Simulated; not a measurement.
# Phonon dispersion of Sr

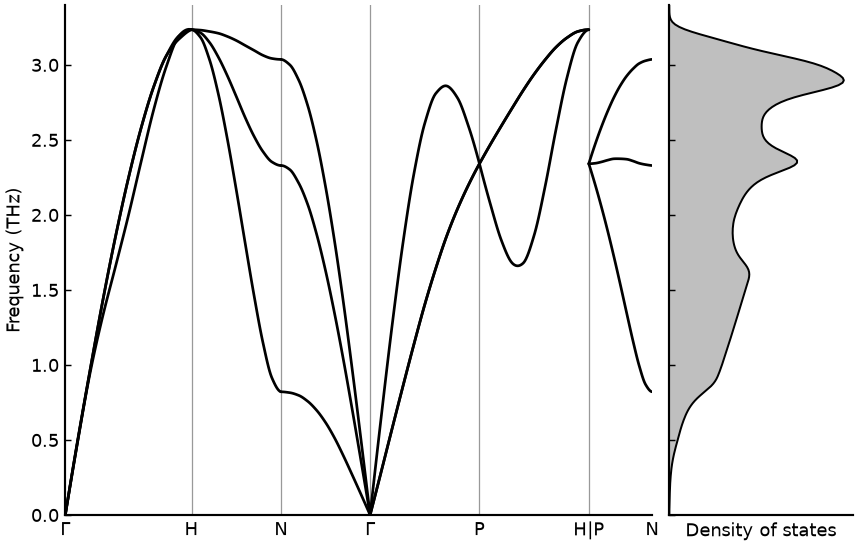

Sr in the cubic space group Im3̄m; a = 4.668 Å. The phonons were computed with PBEsol by density-functional perturbation theory on 4 × 4 × 4 wavevectors, at the computed lattice constants. The density of states beside it is slightly smoothed.

The highest frequency on these lines is 3.23 THz, at H. Half of the modes lie below 2.28 THz, and the density of states is highest near 2.91 THz. Next to Γ, towards H, the slopes of the three acoustic branches are 2.3, 2.3 and 2.4 km/s; these are the speeds of sound in that direction. Along Γ–P, for example, the two lowest branches coincide: they are the transverse acoustic pair, which reaches 2.34 THz at P. With these modes the heat capacity at 300 K is 99 % of the Dulong–Petit value. The zero-point energy comes to 13.3 meV per atom.

This is not the usual form of Sr, which has the space group Fm3̄m.

Run time: 24 s on 4 threads of AMD EPYC 9R45 (Zen 5), shared host (DFPT phonons, PBEsol, Sr, 1 atom, k-mesh 12×12×12, cutoff 420 eV, q-mesh 4×4×4).
